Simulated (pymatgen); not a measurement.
# Ga₅Fe₆ seen with X-rays and with neutrons

Ga₅Fe₆, monoclinic, space group C2/m (No. 12), with a = 10.040 Å, b = 7.918 Å, c = 7.689 Å and β = 108.4° (computed by DFT). Both patterns were computed from this one structure by kinematic theory, for Cu Kα radiation (1.5418 Å) and neutrons of 2.52 Å (nuclear scattering alone). The axis d doesn’t depend on the wavelength, so lines of the same planes stand at the same place.

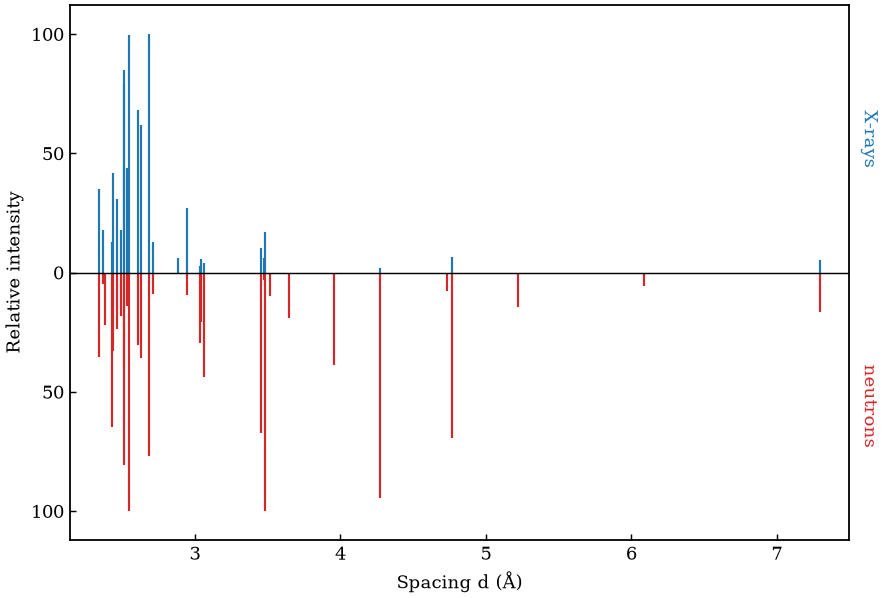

In the range that both cover, (022) (d = 2.683 Å) is the strongest line with X-rays and (021) (d = 3.480 Å) with neutrons. (111) goes from 2 % with X-rays to 94 % with neutrons. (203̄) goes from 85 % with X-rays to 40 % with neutrons. X-rays scatter from electrons, so Ga with 31 of them outweighs Fe with 26, and the atoms' scattering falls off towards small d. Neutrons scatter from nuclei, without such a fall-off, and with scattering lengths that have nothing to do with the number of electrons: 7.3 fm for Ga and 9.4 fm for Fe. The X-ray pattern was computed with the atoms at rest, the neutron pattern with B factors of 1.1 to 1.3 Å². Both patterns are scaled to their strongest line in the range shown, and some weak lines are left out. The run says nothing on whether this crystal structure is the stable one.

What the underlying runs cost (pymatgen, Ga5Fe6), all on 1 thread of Arm Neoverse V1, shared host:

| run | wall time |
| --- | --- |
| X-ray powder pattern | 1.4 s |
| neutron powder pattern | 1.4 s |
